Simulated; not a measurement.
# Geometry relaxation, with input and output: Ti$_{16}$O (part 1 of 2)

System: Ti$_{16}$O (slab, 17 atoms in the cell).
Method: DFT PBE, scalar-relativistic, plane waves, PAW, PAW set soft_1, no spin polarisation.

The structure derives from an entry of the Crystallography Open Database. The input holds or restrains some coordinates. Figures and captions count atoms from 1; the log counts them from 0 in places.

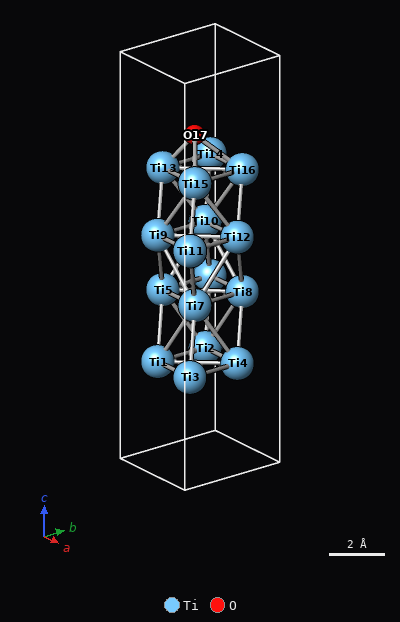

Fig. 1: The input geometry (ball-and-stick view of the cell of the calculation, with the vacuum cut short, seen slightly off an axis; atoms are numbered from 1 in the order of the input). Near neighbours in the crystal (not all of them lie inside the picture): Ti has 9 Ti at 2.75 to 2.94 Å; Ti has 12 Ti at 2.75 to 2.95 Å; Ti has 1 O at 1.88 to 2.53 Å and 9 Ti at 2.75 to 2.94 Å; O has 3 Ti at 1.88 to 2.53 Å.

**Summary**

| quantity | value |
| --- | --- |
| outcome | converged under the restraints of the input |
| electrons treated | 198 |
| free energy | −40557.2163 eV |
| work function, top face | 4.40 eV |
| work function, bottom face | 4.45 eV |
| Fermi energy | 3.187 eV |
| gap on the k-point mesh | none (metallic) |
| final volume | 670.00 Å³ |
| work function (upper face) | 4.40 eV |
| largest force (length of the vector) at the end, held atoms and coordinates included | 2.471 eV/Å |
| hardware | 4 threads of AMD EPYC 7571, 32 GiB of memory available, shared host |
| wall time | 7.8 min (CPU time 31 min) |
| peak memory | 2.5 GiB |

**Input file**
```yaml
crystal:
  lattice:
    - [5.8763264167, 0.0, 0.0]
    - [-2.9381632084, 5.0890479578, 0.0]
    - [0.0, 0.0, 22.4042085313]
  atoms:
    - { symbol: Ti, position: [0.3333333333, 0.1666666667, 0.1785378847] }
    - { symbol: Ti, position: [0.3333333333, 0.6666666667, 0.1785378847] }
    - { symbol: Ti, position: [0.8333333333, 0.1666666667, 0.1785378847] }
    - { symbol: Ti, position: [0.8333333333, 0.6666666667, 0.1785378847] }
    - { symbol: Ti, position: [0.1666666667, 0.3333333333, 0.2823234171] }
    - { symbol: Ti, position: [0.1666666667, 0.8333333333, 0.2823234171] }
    - { symbol: Ti, position: [0.6666666667, 0.3333333333, 0.2823234171] }
    - { symbol: Ti, position: [0.6666666667, 0.8333333333, 0.2823234171] }
    - { symbol: Ti, position: [0.3333333333, 0.1666666667, 0.3901740107] }
    - { symbol: Ti, position: [0.3333333333, 0.6666666667, 0.3901740107] }
    - { symbol: Ti, position: [0.8333333333, 0.1666666667, 0.3901740107] }
    - { symbol: Ti, position: [0.8333333333, 0.6666666667, 0.3901740107] }
    - { symbol: Ti, position: [0.1666666667, 0.3333333333, 0.4867035814] }
    - { symbol: Ti, position: [0.1666666667, 0.8333333333, 0.4867035814] }
    - { symbol: Ti, position: [0.6666666667, 0.3333333333, 0.4867035814] }
    - { symbol: Ti, position: [0.6666666667, 0.8333333333, 0.4867035814] }
    - { symbol: O, position: [0.4166666667, 0.5, 0.5474064622] }
basis:
  ecutwfc: 420
kpoints:
  mp_grid: { grid: [6, 6, 1] }
hamiltonian:
  xc: pbe
  pseudopotentials: { kind: paw, paw: { folder: soft_1 } }
scf:
  occupations: { method: gaussian, width: 0.1 }
output:
  forces: true
  eigenvalues: true
relax:
  adjacent_minimum: "off"
  f_tol: 0.025
  max_steps: 16
  constraints:
    - { sites: [0, 1, 2, 3, 4, 5, 6, 7, 8, 9, 10, 11, 12, 13, 14, 15] }
    - { sites: [16], fix: xy }
efield:
  axis: 3
  dipole_correction: true
  ramp_width: 0.04
```

Launch command:
```bash
dft run input.yaml --threads 4 --pin off --max-ram 12288MiB --backend cpu --events-out ev --progress --plain --runs-dir out
```

**What the program printed**
```
Engine: dft, x86_64-unknown-linux-gnu
Pseudopotentials: kind: paw
Pseudopotential: Ti, paw, valence charge 12, recommended cutoff 420 eV (normal), [file]
Pseudopotential: O, paw, valence charge 6, recommended cutoff 420 eV (normal), [file]
Functional definition: PBE
  parameter kappa = 0.804
  parameter beta = 0.06672455060314922
  exchange = pbe_x(kappa = kappa, mu = beta*pi^2/3)
  correlation = pbe_c(beta = beta)
Crystal: 17 atoms, lattice volume = 669.996 Å³
Basis set: ecut = 420 eV, 13071 PW (Γ), exchange–correlation on 80×80×300 points (8 copies of the dense FFT grid, shifted against one another)
Bands: 119, of which v1, the nominal top of the filled ones, is band 99 counted from 1 (98 counted from 0)
Symmetry: 1 space group operations
Space group: P1 (ITA 1), of the structure as read, at distance tolerance 8.8e-5 Å
k-points: 20 of 36 (time reversal used)
Non-local potential: Ti, projectors of the file, l = 0: 3, l = 1: 2, l = 2: 3, l = 3: 1
Non-local potential: O, projectors of the file, l = 0: 2, l = 1: 2, l = 2: 1
PAW form: soft (Blöchl's): semilocal exchange-correlation on the pseudo side does not see the compensation charge
PAW one-centre angular grid: Ti, 590 points (default); XC on 64 Gauss nodes
PAW one-centre angular grid: O, 110 points (default); XC on 64 Gauss nodes
Initial density: superposition of atomic densities (neutral atoms: chi_scale 0, normalization atom)
Initial wavefunctions: pseudopotential atomic-orbital guess
Functional: x = pbe(κ = 0.804, μ = 0.2195149727645171), c = pbe(β = 0.06672455060314922)
SCF iter   1: F=—  HF=-40570.886898 eV  |F-HF|=—  |Δ(HF+E_count)|=         —  Δρ=6.53e-2  dr2=2.56e2  ethr=3.10e-3  p=0.000 e·Å  D=4.68e-8 V/Å  ΔV_dip=-0.00 eV  dr2_dipole=2.21e1  V_vac-E_F(+/−)=7.98/7.98 eV  ⟨swp⟩=9.9  Hψ=11112  notcnv=0
efield: sawtooth ramp at fractional position 0.8430 (placed from the atoms, in the widest stretch of the axis that holds none; the zero of the levels goes with the place), width 0.0400; the density the first Hamiltonian is built on has a dipole p = 0.000 e·Å; the dipole correction subtracts the counter field D = 4.68e-8 V/Å, which shifts the + side's vacuum level by -0.00 eV against the − side's; the planar-averaged density in the ramp window peaks in size at 3.2e-6 e/Å³
preconditioner: auto → LDOS  [metal: Δε(μ)=0.005 eV  Ē_g=2.958 eV  σ=0.100 eV  W_gap=0.03  n_scr=122 (ndim 8)  ℏωp=11.8 eV  f_vac=0.490  D(μ)=24.36/eV (n_scr^D=216)  β→1.0]
SCF iter   2: F=—  HF=-40575.905045 eV  |F-HF|=—  |Δ(HF+E_count)|=    5.02e0  Δρ=1.17e-1  dr2=4.88e2  ethr=3.10e-3  p=-0.547 e·Å  D=-1.48e-1 V/Å  ΔV_dip=3.31 eV  dr2_dipole=1.94e2  V_vac-E_F(+/−)=4.82/1.52 eV  ⟨swp⟩=8.6  Hψ=8827  notcnv=0  defer=114  recentre
SCF iter   3: F=—  HF=-40558.049166 eV  |F-HF|=—  |Δ(HF+E_count)|=    1.79e1  Δρ=2.01e-2  dr2=2.91e1  ethr=3.10e-3  p=-0.094 e·Å  D=-2.55e-2 V/Å  ΔV_dip=0.57 eV  dr2_dipole=3.61e0  V_vac-E_F(+/−)=6.31/5.74 eV  ⟨swp⟩=7.0  Hψ=7356  notcnv=0  defer=89
SCF iter   4: F=—  HF=-40557.191245 eV  |F-HF|=—  |Δ(HF+E_count)|=   8.58e-1  Δρ=1.47e-2  dr2=9.37e0  ethr=3.10e-3  p=-0.110 e·Å  D=-2.97e-2 V/Å  ΔV_dip=0.67 eV  dr2_dipole=3.10e0  V_vac-E_F(+/−)=4.93/4.26 eV  ⟨swp⟩=5.0  Hψ=4284  notcnv=0  defer=83
SCF iter   5: F=—  HF=-40556.992064 eV  |F-HF|=—  |Δ(HF+E_count)|=   1.99e-1  Δρ=6.73e-3  dr2=3.14e0  ethr=3.10e-3  p=-0.095 e·Å  D=-2.56e-2 V/Å  ΔV_dip=0.57 eV  dr2_dipole=1.36e0  V_vac-E_F(+/−)=4.99/4.41 eV  ⟨swp⟩=2.0  Hψ=3471  notcnv=0  defer=81
SCF iter   6: F=—  HF=-40556.965106 eV  |F-HF|=—  |Δ(HF+E_count)|=   2.70e-2  Δρ=1.97e-3  dr2=5.71e-2  ethr=1.59e-3  p=-0.065 e·Å  D=-1.77e-2 V/Å  ΔV_dip=0.40 eV  dr2_dipole=6.48e-3  V_vac-E_F(+/−)=4.93/4.53 eV  ⟨swp⟩=3.1  Hψ=3003  notcnv=0  defer=70
SCF iter   7: F=—  HF=-40556.958815 eV  |F-HF|=—  |Δ(HF+E_count)|=   6.29e-3  Δρ=1.25e-3  dr2=7.05e-2  ethr=2.88e-5  p=-0.054 e·Å  D=-1.45e-2 V/Å  ΔV_dip=0.32 eV  dr2_dipole=1.50e-2  V_vac-E_F(+/−)=4.86/4.53 eV  ⟨swp⟩=3.3  Hψ=3700  notcnv=0  defer=69
SCF iter   8: F=—  HF=-40556.959343 eV  |F-HF|=—  |Δ(HF+E_count)|=   5.28e-4  Δρ=9.89e-4  dr2=3.32e-2  ethr=2.88e-5  p=-0.046 e·Å  D=-1.24e-2 V/Å  ΔV_dip=0.28 eV  dr2_dipole=2.28e-4  V_vac-E_F(+/−)=4.72/4.44 eV  ⟨swp⟩=2.2  Hψ=3151  notcnv=0  defer=67
SCF iter   9: F=—  HF=-40556.957872 eV  |F-HF|=—  |Δ(HF+E_count)|=   1.47e-3  Δρ=4.11e-4  dr2=4.18e-3  ethr=1.68e-5  p=-0.046 e·Å  D=-1.24e-2 V/Å  ΔV_dip=0.28 eV  dr2_dipole=1.94e-4  V_vac-E_F(+/−)=4.74/4.46 eV  ⟨swp⟩=1.3  Hψ=2708  notcnv=0  defer=67
SCF iter  10: F=—  HF=-40556.957631 eV  |F-HF|=—  |Δ(HF+E_count)|=   2.41e-4  Δρ=9.84e-5  dr2=1.37e-4  ethr=2.11e-6  p=-0.046 e·Å  D=-1.25e-2 V/Å  ΔV_dip=0.28 eV  dr2_dipole=5.39e-6  V_vac-E_F(+/−)=4.73/4.45 eV  ⟨swp⟩=2.2  Hψ=3066  notcnv=0  defer=67
SCF iter  11: F=—  HF=-40556.957624 eV  |F-HF|=—  |Δ(HF+E_count)|=   7.41e-6  Δρ=3.83e-5  dr2=3.08e-5  ethr=6.91e-8  p=-0.046 e·Å  D=-1.25e-2 V/Å  ΔV_dip=0.28 eV  dr2_dipole=7.84e-6  V_vac-E_F(+/−)=4.73/4.45 eV  ⟨swp⟩=2.2  Hψ=3092  notcnv=0  defer=67
SCF iter  12: F=-40556.957625 eV  HF=-40556.957627 eV  |F-HF|=1.66e-6  |Δ(HF+E_count)|=   3.16e-6  Δρ=1.35e-5  dr2=2.84e-6  ethr=7.89e-9  p=-0.046 e·Å  D=-1.25e-2 V/Å  ΔV_dip=0.28 eV  dr2_dipole=4.13e-7  V_vac-E_F(+/−)=4.73/4.45 eV  ⟨swp⟩=21.0  Hψ=12114  notcnv=0
SCF 1 converged in 12 iterations: F = -40556.957625 eV  dr2 = 2.84e-6
  greatest PAW one-centre occupation: 0.999 electrons in one spin orbital (limit 2), on the Ti atom at site 4 (counted from 0), in its partial waves of l = 0
relax step   1: F+E_penalty+E_count = -40556.95762532 eV  Δ(F+E_penalty+E_count) = +0.000e0 eV  max|allowed force component| = 2.605e0 eV/Å  Δτ_max = 0.0000 Å  (12 SCF iters, dr2 threshold 1.56e-5 eV, accepted)
Initial density: handed on by an earlier stage of this run
Initial wavefunctions: those handed on with the density
iter 1 solved again at ethr=4.14e-5 eV; its pass at ethr=3.10e-3 eV (dr2=8.20e-2 eV) is discarded
SCF iter   1: F=—  HF=-40557.203322 eV  |F-HF|=—  |Δ(HF+E_count)|=         —  Δρ=3.11e-3  dr2=8.79e-2  ethr=4.14e-5  p=-0.046 e·Å  D=-1.25e-2 V/Å  ΔV_dip=0.28 eV  dr2_dipole=1.69e-5  V_vac-E_F(+/−)=4.73/4.45 eV  ⟨swp⟩=2.0  Hψ=6983  notcnv=0  defer=66
efield: sawtooth ramp at fractional position 0.8430 (handed on by an earlier solve), width 0.0400; the density the first Hamiltonian is built on has a dipole p = -0.046 e·Å; the dipole correction subtracts the counter field D = -1.25e-2 V/Å, which shifts the + side's vacuum level by +0.28 eV against the − side's; the planar-averaged density in the ramp window peaks in size at 5.9e-6 e/Å³
preconditioner: auto → LDOS  [metal: Δε(μ)=0.003 eV  Ē_g=2.396 eV  σ=0.100 eV  W_gap=0.02  n_scr=122 (ndim 8)  ℏωp=11.8 eV  f_vac=0.507  D(μ)=32.82/eV (n_scr^D=290)  β→1.0]
SCF iter   2: F=—  HF=-40557.184745 eV  |F-HF|=—  |Δ(HF+E_count)|=   1.86e-2  Δρ=1.65e-3  dr2=3.03e-2  ethr=4.14e-5  p=-0.008 e·Å  D=-2.27e-3 V/Å  ΔV_dip=0.05 eV  dr2_dipole=6.42e-3  V_vac-E_F(+/−)=4.50/4.45 eV  ⟨swp⟩=3.0  Hψ=3412  notcnv=0  defer=66
SCF iter   3: F=—  HF=-40557.180399 eV  |F-HF|=—  |Δ(HF+E_count)|=   4.35e-3  Δρ=4.94e-4  dr2=5.78e-3  ethr=1.53e-5  p=-0.014 e·Å  D=-3.80e-3 V/Å  ΔV_dip=0.09 eV  dr2_dipole=2.02e-3  V_vac-E_F(+/−)=4.53/4.45 eV  ⟨swp⟩=3.0  Hψ=3120  notcnv=0  defer=66
SCF iter   4: F=—  HF=-40557.180336 eV  |F-HF|=—  |Δ(HF+E_count)|=   6.36e-5  Δρ=2.91e-4  dr2=1.33e-3  ethr=2.92e-6  p=-0.011 e·Å  D=-3.04e-3 V/Å  ΔV_dip=0.07 eV  dr2_dipole=3.33e-4  V_vac-E_F(+/−)=4.52/4.45 eV  ⟨swp⟩=2.0  Hψ=3096  notcnv=0  defer=66
SCF iter   5: F=—  HF=-40557.180295 eV  |F-HF|=—  |Δ(HF+E_count)|=   4.04e-5  Δρ=1.08e-4  dr2=1.42e-4  ethr=6.71e-7  p=-0.011 e·Å  D=-2.84e-3 V/Å  ΔV_dip=0.06 eV  dr2_dipole=2.39e-5  V_vac-E_F(+/−)=4.51/4.45 eV  ⟨swp⟩=2.2  Hψ=3019  notcnv=0  defer=66
SCF iter   6: F=-40557.180286 eV  HF=-40557.180290 eV  |F-HF|=4.26e-6  |Δ(HF+E_count)|=   4.83e-6  Δρ=2.57e-5  dr2=8.59e-6  ethr=5.05e-8  p=-0.010 e·Å  D=-2.72e-3 V/Å  ΔV_dip=0.06 eV  dr2_dipole=1.05e-6  V_vac-E_F(+/−)=4.51/4.45 eV  ⟨swp⟩=14.2  Hψ=10549  notcnv=0
SCF 2 converged in 6 iterations: F = -40557.180286 eV  dr2 = 8.59e-6
relax step   2: F+E_penalty+E_count = -40557.18028604 eV  Δ(F+E_penalty+E_count) = -2.227e-1 eV  max|allowed force component| = 1.057e0 eV/Å  Δτ_max = 0.1192 Å  (6 SCF iters, dr2 threshold 1.00e-4 eV, accepted)
SCF iter   1: F=—  HF=-40557.225901 eV  |F-HF|=—  |Δ(HF+E_count)|=         —  Δρ=1.99e-3  dr2=3.67e-2  ethr=1.69e-4  p=-0.010 e·Å  D=-2.72e-3 V/Å  ΔV_dip=0.06 eV  dr2_dipole=2.10e-5  V_vac-E_F(+/−)=4.51/4.45 eV  ⟨swp⟩=3.5  Hψ=4942  notcnv=0  defer=60
efield: sawtooth ramp at fractional position 0.8430 (handed on by an earlier solve), width 0.0400; the density the first Hamiltonian is built on has a dipole p = -0.010 e·Å; the dipole correction subtracts the counter field D = -2.72e-3 V/Å, which shifts the + side's vacuum level by +0.06 eV against the − side's; the planar-averaged density in the ramp window peaks in size at 5.8e-6 e/Å³
preconditioner: auto → LDOS  [metal: Δε(μ)=0.008 eV  Ē_g=2.425 eV  σ=0.100 eV  W_gap=0.04  n_scr=122 (ndim 8)  ℏωp=11.8 eV  f_vac=0.507  D(μ)=32.83/eV (n_scr^D=290)  β→1.0]
SCF iter   2: F=—  HF=-40557.217539 eV  |F-HF|=—  |Δ(HF+E_count)|=   8.36e-3  Δρ=9.84e-4  dr2=1.43e-2  ethr=1.85e-5  p=0.010 e·Å  D=2.82e-3 V/Å  ΔV_dip=-0.06 eV  dr2_dipole=4.38e-3  V_vac-E_F(+/−)=4.39/4.45 eV  ⟨swp⟩=3.0  Hψ=4340  notcnv=0  defer=62
SCF iter   3: F=—  HF=-40557.215916 eV  |F-HF|=—  |Δ(HF+E_count)|=   1.62e-3  Δρ=2.70e-4  dr2=2.98e-3  ethr=7.22e-6  p=0.008 e·Å  D=2.07e-3 V/Å  ΔV_dip=-0.05 eV  dr2_dipole=1.17e-3  V_vac-E_F(+/−)=4.40/4.45 eV  ⟨swp⟩=2.0  Hψ=3941  notcnv=0  defer=62
SCF iter   4: F=—  HF=-40557.215956 eV  |F-HF|=—  |Δ(HF+E_count)|=   3.98e-5  Δρ=2.00e-4  dr2=4.72e-4  ethr=1.51e-6  p=0.010 e·Å  D=2.65e-3 V/Å  ΔV_dip=-0.06 eV  dr2_dipole=7.09e-5  V_vac-E_F(+/−)=4.39/4.45 eV  ⟨swp⟩=2.1  Hψ=4021  notcnv=0  defer=62
SCF iter   5: F=-40557.215892 eV  HF=-40557.215908 eV  |F-HF|=1.67e-5  |Δ(HF+E_count)|=   4.73e-5  Δρ=5.68e-5  dr2=2.52e-5  ethr=3.53e-8  p=0.010 e·Å  D=2.77e-3 V/Å  ΔV_dip=-0.06 eV  dr2_dipole=1.26e-8  V_vac-E_F(+/−)=4.39/4.45 eV  ⟨swp⟩=13.3  Hψ=12001  notcnv=0
SCF 3 converged in 5 iterations: F = -40557.215892 eV  dr2 = 2.52e-5
relax step   3: F+E_penalty+E_count = -40557.21589163 eV  Δ(F+E_penalty+E_count) = -3.561e-2 eV  max|allowed force component| = 1.186e-1 eV/Å  Δτ_max = 0.0736 Å  (5 SCF iters, dr2 threshold 6.98e-5 eV, accepted)
SCF iter   1: F=—  HF=-40557.216449 eV  |F-HF|=—  |Δ(HF+E_count)|=         —  Δρ=2.24e-4  dr2=5.04e-4  ethr=1.67e-6  p=0.010 e·Å  D=2.77e-3 V/Å  ΔV_dip=-0.06 eV  dr2_dipole=8.71e-9  V_vac-E_F(+/−)=4.39/4.45 eV  ⟨swp⟩=3.0  Hψ=4615  notcnv=0
efield: sawtooth ramp at fractional position 0.8430 (handed on by an earlier solve), width 0.0400; the density the first Hamiltonian is built on has a dipole p = 0.010 e·Å; the dipole correction subtracts the counter field D = 2.77e-3 V/Å, which shifts the + side's vacuum level by -0.06 eV against the − side's; the planar-averaged density in the ramp window peaks in size at 5.8e-6 e/Å³
preconditioner: auto → LDOS  [metal: Δε(μ)=0.010 eV  Ē_g=2.426 eV  σ=0.100 eV  W_gap=0.06  n_scr=122 (ndim 8)  ℏωp=11.8 eV  f_vac=0.507  D(μ)=32.92/eV (n_scr^D=290)  β→1.0]
SCF iter   2: F=—  HF=-40557.216332 eV  |F-HF|=—  |Δ(HF+E_count)|=   1.17e-4  Δρ=1.25e-4  dr2=1.70e-4  ethr=2.54e-7  p=0.008 e·Å  D=2.29e-3 V/Å  ΔV_dip=-0.05 eV  dr2_dipole=3.55e-5  V_vac-E_F(+/−)=4.40/4.45 eV  ⟨swp⟩=3.0  Hψ=4617  notcnv=0
SCF iter   3: F=—  HF=-40557.216318 eV  |F-HF|=—  |Δ(HF+E_count)|=   1.38e-5  Δρ=4.01e-5  dr2=3.31e-5  ethr=8.58e-8  p=0.009 e·Å  D=2.35e-3 V/Å  ΔV_dip=-0.05 eV  dr2_dipole=9.62e-6  V_vac-E_F(+/−)=4.40/4.45 eV  ⟨swp⟩=2.5  Hψ=4036  notcnv=0
SCF iter   4: F=—  HF=-40557.216318 eV  |F-HF|=—  |Δ(HF+E_count)|=   2.98e-7  Δρ=1.96e-5  dr2=5.01e-6  ethr=1.67e-8  p=0.009 e·Å  D=2.33e-3 V/Å  ΔV_dip=-0.05 eV  dr2_dipole=1.53e-6  V_vac-E_F(+/−)=4.40/4.45 eV  ⟨swp⟩=2.2  Hψ=3103  notcnv=0
SCF iter   5: F=-40557.216317 eV  HF=-40557.216318 eV  |F-HF|=5.13e-7  |Δ(HF+E_count)|=   1.14e-9  Δρ=5.86e-6  dr2=5.39e-7  ethr=4.44e-10  p=0.009 e·Å  D=2.32e-3 V/Å  ΔV_dip=-0.05 eV  dr2_dipole=1.45e-7  V_vac-E_F(+/−)=4.40/4.45 eV  ⟨swp⟩=8.2  Hψ=9604  notcnv=0
SCF 4 converged in 5 iterations: F = -40557.216317 eV  dr2 = 5.39e-7
relax step   4: F+E_penalty+E_count = -40557.21631747 eV  Δ(F+E_penalty+E_count) = -4.258e-4 eV  max|allowed force component| = 1.165e-3 eV/Å  Δτ_max = 0.0070 Å  (5 SCF iters, dr2 threshold 8.79e-7 eV, accepted)
iter 1 solved again at ethr=2.73e-10 eV; its pass at ethr=3.10e-3 eV (dr2=5.40e-7 eV) is discarded
SCF iter   1: F=—  HF=-40557.216527 eV  |F-HF|=—  |Δ(HF+E_count)|=         —  Δρ=6.00e-6  dr2=5.40e-7  ethr=2.73e-10  p=0.009 e·Å  D=2.32e-3 V/Å  ΔV_dip=-0.05 eV  dr2_dipole=1.44e-7  V_vac-E_F(+/−)=4.40/4.45 eV  ⟨swp⟩=1.2  Hψ=5648  notcnv=0
efield: sawtooth ramp at fractional position 0.8430 (handed on by an earlier solve), width 0.0400; the density the first Hamiltonian is built on has a dipole p = 0.009 e·Å; the dipole correction subtracts the counter field D = 2.32e-3 V/Å, which shifts the + side's vacuum level by -0.05 eV against the − side's; the planar-averaged density in the ramp window peaks in size at 5.8e-6 e/Å³
preconditioner: auto → LDOS  [metal: Δε(μ)=0.010 eV  Ē_g=2.425 eV  σ=0.100 eV  W_gap=0.05  n_scr=122 (ndim 8)  ℏωp=11.8 eV  f_vac=0.507  D(μ)=32.91/eV (n_scr^D=290)  β→1.0]
SCF iter   2: F=—  HF=-40557.216318 eV  |F-HF|=—  |Δ(HF+E_count)|=   2.09e-4  Δρ=4.74e-6  dr2=2.91e-7  ethr=2.73e-10  p=0.009 e·Å  D=2.32e-3 V/Å  ΔV_dip=-0.05 eV  dr2_dipole=5.19e-8  V_vac-E_F(+/−)=4.40/4.45 eV  ⟨swp⟩=2.0  Hψ=4175  notcnv=0
SCF iter   3: F=-40557.216318 eV  HF=-40557.216318 eV  |F-HF|=5.13e-8  |Δ(HF+E_count)|=   2.55e-9  Δρ=1.12e-6  dr2=4.51e-8  ethr=5.05e-11  p=0.009 e·Å  D=2.31e-3 V/Å  ΔV_dip=-0.05 eV  dr2_dipole=1.59e-8  V_vac-E_F(+/−)=4.40/4.45 eV  ⟨swp⟩=3.0  Hψ=9124  notcnv=0
SCF 5 converged in 3 iterations: F = -40557.216318 eV  dr2 = 4.51e-8
relax step   5: F+E_penalty+E_count = -40557.21631798 eV  Δ(F+E_penalty+E_count) = -5.141e-7 eV  max|allowed force component| = 8.455e-4 eV/Å  Δτ_max = 0.0000 Å  (3 SCF iters, accepted)
```

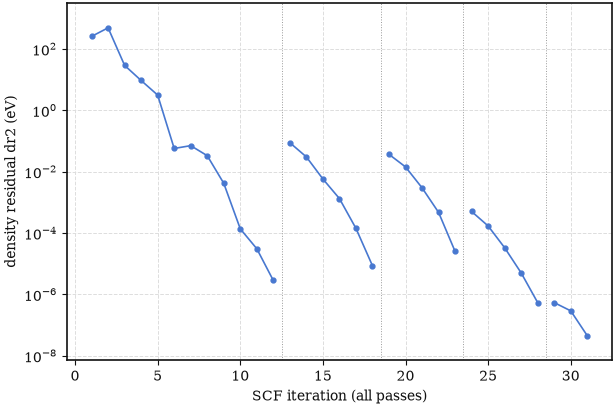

Fig. 2: Convergence of the self-consistent field: density residual dr2 against the SCF iteration. The dotted lines part the SCF passes of the relaxation: geometry steps, rejected trials and re-solves on a re-selected basis. The 5 passes take 3 to 12 iterations each, 31 in all.

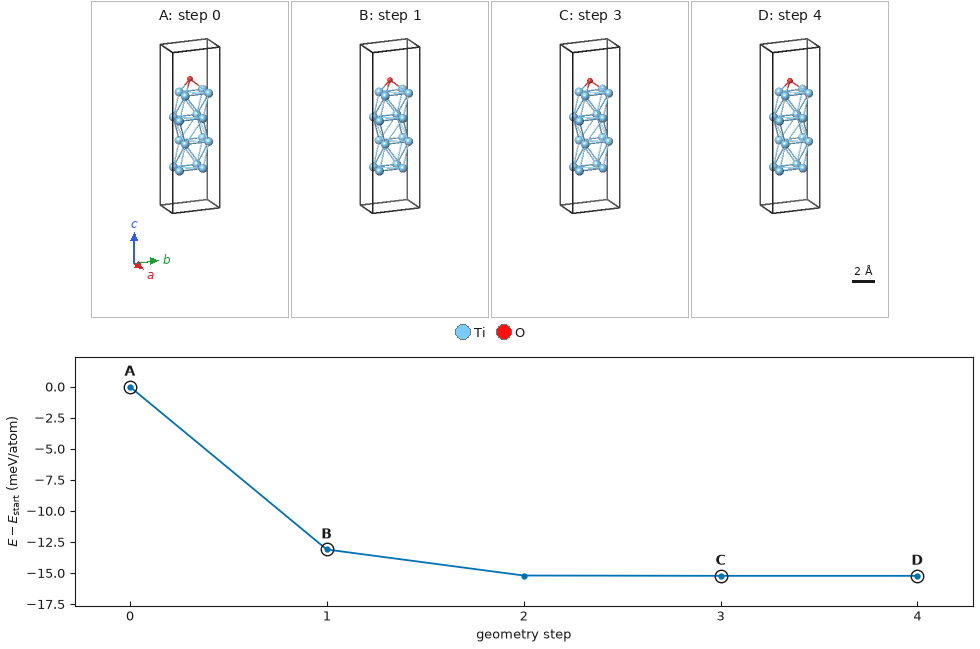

Fig. 3: Frames of the restrained relaxation (ball-and-stick view of the cell of the calculation, with the vacuum cut short (origin shifted), seen slightly off an axis) above the curves, on which the letters mark them (the first geometry is step 0 here and step 1 in the log).
